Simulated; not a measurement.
# ClHOSn: one molecule under many settings, part 2 of 2

Gaussian basis; the settings change from run to run. The steps go on from the part before.

## (7) B97/def2-TZVPP

This run has atoms shaken by 0.08 Å.

in.yaml reads:

```yaml
crystal:
  periodic: [false, false, false]
  atoms:
    - {symbol: O, position_ang: [-0.206987, 0.626384, -0.670277]}
    - {symbol: Sn, position_ang: [-0.353972, -0.613839, 0.681718]}
    - {symbol: Cl, position_ang: [2.060647, -0.820406, 0.624490]}
    - {symbol: H, position_ang: [-1.340094, 0.910467, -0.958800]}
basis:
  gaussian: {orbitals: def2-TZVPP}
hamiltonian: {xc: {name: B97}}
```

Started as:

```sh
$ dft run in.yaml --threads 4 --pin off --events-out ev --progress --plain --max-ram 10444MiB
```

What it wrote:

```text
Functional definition: B97
  name "B97"
  cite "Becke, J. Chem. Phys. 107, 8554 (1997) doi:10.1063/1.475007"
  parameter cx = 0.1943
  parameter cx0 = 0.8094
  parameter cx1 = 0.5073
  parameter cx2 = 0.7481
  parameter css0 = 0.1737
  parameter css1 = 2.3487
  parameter css2 = -2.4868
  parameter cos0 = 0.9454
  parameter cos1 = 0.7471
  parameter cos2 = -4.5961
  exchange = spin_sum(e_x_unif_s*poly(b97_u_x, cx0, cx1, cx2)) + cx*exact_x
  correlation = spin_sum(e_c_pw_same_spin*poly(b97_u_same, css0, css1, css2))
      + integral(e_c_pw_opposite_spin*poly(b97_u_opposite, cos0, cos1, cos2))
955 factors; their error is unknown
mean field evaluation 1: about -20410.8067 eV, gradient 6.3e1 eV
mean field evaluation 2: about -20336.2174 eV, gradient 1.8e2 eV
mean field evaluation 4: about -20417.7543 eV, gradient 1.4e1 eV
mean field evaluation 8: about -20418.1719 eV, gradient 5.4e-2 eV
mean field evaluation 16: about -20418.2615 eV, gradient 3.8e-5 eV
mean field -20418.26145897 eV, -750.3572686225 hartree, gradient 3.8e-5 eV, S^2 0.000000; 0 other end points of the search recorded, 0 dependent functions left out
reference -20418.26148235 eV, -750.3572694815 hartree; 24, 24 occupied and 113, 113 virtual orbitals, 955 factors
Total energy: -20418.26148235 eV, -750.3572694815 hartree
```

Wall time 1.7 s (4 threads of Arm Neoverse V2, shared host).

## (8) RPA/def2-SVP

This run has charge +1, multiplicity 2, the search for lower states set to full.

in.yaml reads:

```yaml
crystal:
  periodic: [false, false, false]
  atoms:
    - {symbol: O, position_ang: [-0.412691, 0.565476, -0.700561]}
    - {symbol: Sn, position_ang: [-0.288162, -0.630260, 0.864718]}
    - {symbol: Cl, position_ang: [2.059846, -0.846819, 0.738027]}
    - {symbol: H, position_ang: [-1.303393, 0.851304, -0.922483]}
basis:
  gaussian: {orbitals: def2-SVP}
total_charge: 1
magnetization: {spin_polarized: true, initial_magnetization: 1}
hamiltonian: {xc: {name: HF}}
correlation: {method: rpa}
scf: {lower_state_search: full}
```

Launched as before.

What it wrote:

```text
Functional definition: HF
  name "HF"
  cite "Fock, Z. Phys. 61, 126 (1930) doi:10.1007/BF01340294"
  parent pbe
  exchange = exact_x
  correlation = 0
681 factors; integrals over basis functions are off by at most 7.0e-4 eV
mean field evaluation 1: about -20340.6489 eV, gradient 4.3e1 eV
mean field evaluation 2: about -20340.7276 eV, gradient 4.3e1 eV
mean field evaluation 4: about -20349.0593 eV, gradient 4.5e0 eV
mean field evaluation 8: about -20349.3232 eV, gradient 5.6e-1 eV
mean field evaluation 16: about -20349.3831 eV, gradient 2.4e-1 eV
mean field evaluation 32: about -20349.3767 eV, gradient 3.5e-1 eV
mean field evaluation 64: about -20349.2996 eV, gradient 9.2e-1 eV
mean field evaluation 96: about -20341.7883 eV, gradient 2.2e1 eV
mean field evaluation 128: about -20347.7818 eV, gradient 6.1e0 eV
mean field evaluation 160: about -20349.3664 eV, gradient 2.8e-1 eV
mean field evaluation 192: about -20305.6134 eV, gradient 1.1e2 eV
mean field evaluation 224: about -20349.2636 eV, gradient 7.0e-1 eV
mean field evaluation 256: about -20348.7099 eV, gradient 3.1e-3 eV
mean field evaluation 288: about -20349.3844 eV, gradient 6.1e-2 eV
mean field evaluation 320: about -20335.5904 eV, gradient 4.9e1 eV
mean field -20349.38448996 eV, -747.8260866979 hartree, gradient 2.9e-6 eV, S^2 0.833351; 17 other end points of the search recorded, 0 dependent functions left out
10 core orbitals not correlated: weight in the atoms' cores, before any rotation towards them, 1.000 or more for the frozen orbitals, at most 0.000 for the correlated occupied ones
reference -20349.38448996 eV, -747.8260866979 hartree; 14, 13 occupied and 39, 40 virtual orbitals, 681 factors
Total energy: -20361.16266273 eV, -748.2589265636 hartree
```

Wall time 2.4 s (4 threads of Arm Neoverse V2, shared host).

⟨S²⟩ 0.833.

## (9) B3LYP/ANO-RCC-VTZP

This run has charge +1, multiplicity 2, D4 dispersion, the search for lower states set to off.

Edit in.yaml of step 8 so:

```diff
@@ -8,7 +8,7 @@
 basis:
-  gaussian: {orbitals: def2-SVP}
+  gaussian: {orbitals: ANO-RCC-VTZP}
 total_charge: 1
 magnetization: {spin_polarized: true, initial_magnetization: 1}
-hamiltonian: {xc: {name: HF}}
-correlation: {method: rpa}
-scf: {lower_state_search: full}
+hamiltonian: {xc: {name: B3LYP}, dispersion: d4}
+scf: {lower_state_search: off}
+output: {forces: true}
```

The command is unchanged.

What it wrote:

```text
Functional definition: B3LYP
  name "B3LYP"
  cite "Stephens, Devlin, Chabalowski & Frisch, J. Phys. Chem. 98, 11623 (1994) doi:10.1021/j100096a001"
  cite "Becke, Phys. Rev. A 38, 3098 (1988) doi:10.1103/PhysRevA.38.3098"
  cite "Lee, Yang & Parr, Phys. Rev. B 37, 785 (1988) doi:10.1103/PhysRevB.37.785"
  cite "Vosko, Wilk & Nusair, Can. J. Phys. 58, 1200 (1980) doi:10.1139/p80-159"
  parameter a0 = 0.2
  parameter ax = 0.72
  parameter ac = 0.81
  exchange = (1 - a0 - ax)*slater_x + ax*b88_x + a0*exact_x
  correlation = (1 - ac)*vwn_rpa_c + ac*lyp_c
these checks for a lower state are left out or cut short: stability, starts, cluster_reference, orbital_swaps, neighbouring_geometries, increment
1040 factors; integrals over basis functions are off by at most 8.0e-4 eV
mean field evaluation 1: about -182673.6151 eV, gradient 7.4e1 eV
mean field evaluation 2: about -182488.5146 eV, gradient 1.6e2 eV
mean field evaluation 4: about -182689.4688 eV, gradient 2.9e1 eV
mean field evaluation 8: about -182694.0149 eV, gradient 5.3e-1 eV
mean field evaluation 16: about -182694.0370 eV, gradient 1.1e-3 eV
mean field -182694.03703026 eV, -6713.8820263959 hartree, gradient 6.1e-6 eV, S^2 0.759939; 0 other end points of the search recorded, 0 dependent functions left out
the calculation of the forces begins
reference -182694.03735084 eV, -6713.8820381772 hartree; 38, 37 occupied and 108, 109 virtual orbitals, 1040 factors
Total energy: -182694.17368861 eV, -6713.8870484980 hartree
Relativity: scalar
Atom 0 at    -0.412691     0.565476    -0.700561 Å, force    -0.206430    -0.376000     0.535603 eV/Å
Atom 1 at    -0.288162    -0.630260     0.864718 Å, force     1.112192     0.194400    -0.454274 eV/Å
Atom 2 at     2.059846    -0.846819     0.738027 Å, force    -0.508701    -0.174653     0.321513 eV/Å
Atom 3 at    -1.303393     0.851304    -0.922483 Å, force    -0.397061     0.356253    -0.402843 eV/Å
Dipole moment:    -0.779414    -0.025099     0.170922 e Å
Checks for a lower state left out: stability, starts, cluster_reference, orbital_swaps, neighbouring_geometries, increment
```

It took 7 s on 4 threads of Arm Neoverse V2, shared host; peak memory 0.4 GiB.

Largest force 1.217 eV/Å, ⟨S²⟩ 0.760.

## (10) wB97M-V/def2-SVPD

Edit in.yaml of step 9 so:

```diff
@@ -8,7 +8,4 @@
 basis:
-  gaussian: {orbitals: ANO-RCC-VTZP}
-total_charge: 1
-magnetization: {spin_polarized: true, initial_magnetization: 1}
-hamiltonian: {xc: {name: B3LYP}, dispersion: d4}
-scf: {lower_state_search: off}
+  gaussian: {orbitals: def2-SVPD}
+hamiltonian: {xc: {name: wB97M-V}}
 output: {forces: true}
```

Same command.

What it wrote:

```text
Functional definition: wB97M-V
  name "wB97M-V"
  cite "Mardirossian & Head-Gordon, J. Chem. Phys. 144, 214110 (2016) doi:10.1063/1.4952647"
  cite "Becke, J. Chem. Phys. 107, 8554 (1997) doi:10.1063/1.475007"
  cite "Vydrov & Van Voorhis, J. Chem. Phys. 133, 244103 (2010) doi:10.1063/1.3521275"
  # Of w^i u^j: cxij and so on, Table III.
  parameter omega = 0.3/bohr
  parameter cx = 0.15
  parameter cx01 = 1.007
  parameter cx10 = 0.259
  parameter css00 = 0.443
  parameter css04 = -1.437
  parameter css10 = -4.535
  parameter css20 = -3.390
  parameter css43 = 4.278
  parameter cos00 = 1.000
  parameter cos10 = 1.358
  parameter cos20 = 2.924
  parameter cos21 = -8.812
  parameter cos60 = -1.390
  parameter cos61 = 9.142
  parameter b = 6.0
  parameter c = 0.01
  gx(w, u) = 1 - cx + cx01*u + cx10*w
  gss(w, u) = css00 + css04*u^4 + css10*w + css20*w^2 + css43*w^4*u^3
  gos(w, u) = cos00 + cos10*w + (cos20 + cos21*u)*w^2 + (cos60 + cos61*u)*w^6
  exchange = spin_sum(e_x_unif_sr(omega)*gx(b97_w, b97_u_x)) + cx*exact_x_sr(omega) + exact_x_lr(omega)
  correlation = spin_sum(e_c_pw_mod_same_spin*gss(b97_w, b97_u_same))
      + integral(e_c_pw_mod_opposite_spin*gos(b97_w_opposite, b97_u_opposite)) + vv10(b, c)
971 factors; integrals over basis functions are off by at most 1.1e-3 eV
310 factors; integrals over basis functions are off by at most 2.8e-5 eV
mean field evaluation 1: about -20406.3090 eV, gradient 5.3e1 eV
mean field evaluation 2: about -20397.3494 eV, gradient 8.7e1 eV
mean field evaluation 4: about -20411.9729 eV, gradient 2.6e0 eV
mean field evaluation 8: about -20412.0151 eV, gradient 1.2e-1 eV
mean field evaluation 16: about -20412.0152 eV, gradient 6.5e-5 eV
mean field -20412.01521293 eV, -750.1277233143 hartree, gradient 6.5e-5 eV, S^2 0.000000; 0 other end points of the search recorded, 0 dependent functions left out
the calculation of the forces begins
reference -20412.01525970 eV, -750.1277250332 hartree; 24, 24 occupied and 66, 66 virtual orbitals, 971 factors
Total energy: -20412.01525970 eV, -750.1277250332 hartree
Atom 0 at    -0.412691     0.565476    -0.700561 Å, force     0.053226     0.309252    -0.419677 eV/Å
Atom 1 at    -0.288162    -0.630260     0.864718 Å, force    -0.419588    -0.394854     0.598163 eV/Å
Atom 2 at     2.059846    -0.846819     0.738027 Å, force     0.476460    -0.022967    -0.053630 eV/Å
Atom 3 at    -1.303393     0.851304    -0.922483 Å, force    -0.110099     0.108569    -0.124856 eV/Å
Dipole moment:    -0.835589    -0.077120     0.249867 e Å
```

Run time: 3 s. Hardware: 4 threads of Arm Neoverse V2, shared host.

Largest force 0.831 eV/Å, dipole 4.21 D.

## (11) The runs in one table

```
              level  charge  multiplicity  geometry  functions  energy (eV)    time
 r2SCANh/def2-TZVPP       0             1   relaxed        137   -20421.039   1.7 s
  wPBEh/def2-mTZVPP      -1             2   relaxed         92   -20451.447   4.4 s
      B3LYP5/STO-3G       0             1   relaxed         42  -179607.383  0.45 s
r2SCAN50/def2-TZVPD       0             3    shaken        151   -20416.196   2.5 s
    HSE06/def2-TZVP      -1             2   relaxed        124   -20415.340   1.6 s
     B97/def2-TZVPP       0             1    shaken        137   -20418.261   1.7 s
       RPA/def2-SVP       1             2   relaxed         63   -20361.163   2.4 s
 B3LYP/ANO-RCC-VTZP       1             2   relaxed        146  -182694.174     7 s
  wB97M-V/def2-SVPD       0             1   relaxed         90   -20412.015     3 s
```

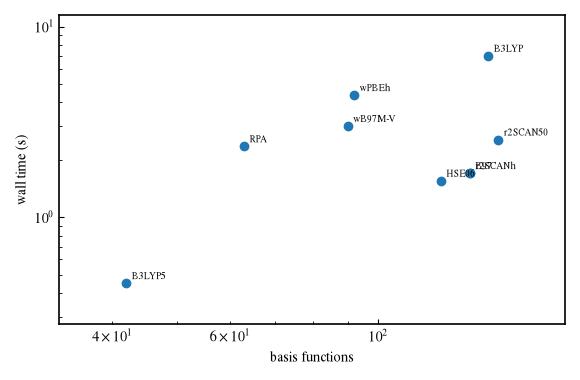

Wall time against the number of basis functions (shared host).

## (12) Results

The summary covers parts 1 to 2.

```
                                         quantity                    value
                                             runs                        9
                                         quickest    B3LYP5/STO-3G, 0.45 s
                                          slowest  B3LYP/ANO-RCC-VTZP, 7 s
spread of total energies, same state and geometry              159195.4 eV
                  dipole, same state and geometry           4.00 to 4.21 D
```

**Reading.** B3LYP/ANO-RCC-VTZP took 16 times as long as B3LYP5/STO-3G. The jobs differ in tasks and options as well as level. The totals spread over 159195 eV; they can't be compared across methods or bases. Some of these runs are scalar-relativistic and others not, which shifts the totals of all-electron atoms past neon by eV; core potentials, where a basis has them, take the core out of the total altogether. At the PBE0-D4/def2-TZVP geometry and in the same state, runs without warnings or point charges leave forces up to 4.86 eV/Å (B3LYP5/STO-3G). At that geometry and state the dipole changes by 5 % between the lowest and highest value.
